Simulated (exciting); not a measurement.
Two BSE runs for the F K edge of ZnF2, space group P4_2/mnm. Run A: exciting, all-electron LAPW+lo, PBEsol, exchange and screened direct term (singlet BSE), 3×3×5 shifted k points, 25 conduction bands, |G+q| up to 3 bohr⁻¹, full RPA screening with nempty = 51, Lorentzian half width 0.45 eV. Run B has a fault in its input.

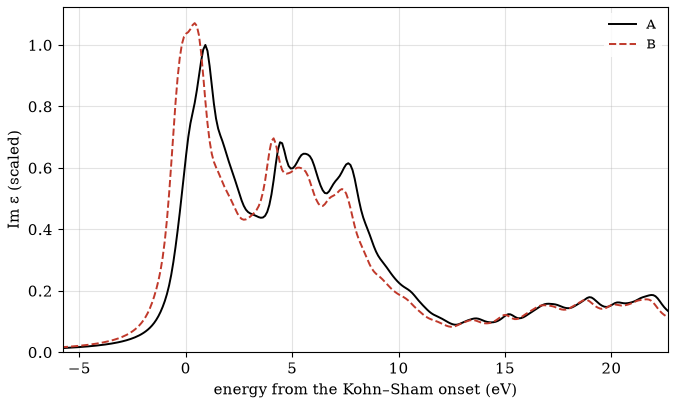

Energy from the Kohn–Sham onset, core level to the lowest empty state found on the meshes used; one zero for both, scaled to A's maximum.

What most likely went wrong in run B?

Far too few empty states in the screening (empty states in the screening from 51 to 8). Against run A the r.m.s. difference is 29 %. Moving the earlier curve by -0.6 eV leaves 11 %. The highest maximum lies at 0.4 eV (1.07), against 0.9 eV (1.00). The first bright state moves from -0.41 to -0.60 eV. Too few states underscreen, so the attraction is too strong. Other settings could leave a like mark; this is the change that was made.

Measured cost of this study's runs, whether or not they are used above (exciting, PBEsol, LAPW, ZnF2, 6 atoms, k-mesh 3×3×5), all on 2 MPI ranks of Arm Neoverse V1, shared host:

| run | empty bands | runs | wall time |
| --- | --- | --- | --- |
| SCF | – | 2 | 1.9 min each |
| core-level BSE | 25 | 1 | 20 min |
| core-level BSE, from stored matrix elements (altered settings) | 25 | 1 | 8.1 min |

Each time is that of one step. Some steps read the files of earlier runs, which need not all be listed here.

[Hosts, paths, dates, database ids (printed as entryN), source tags and the programs' standing remarks are cut or masked in the printed files.]
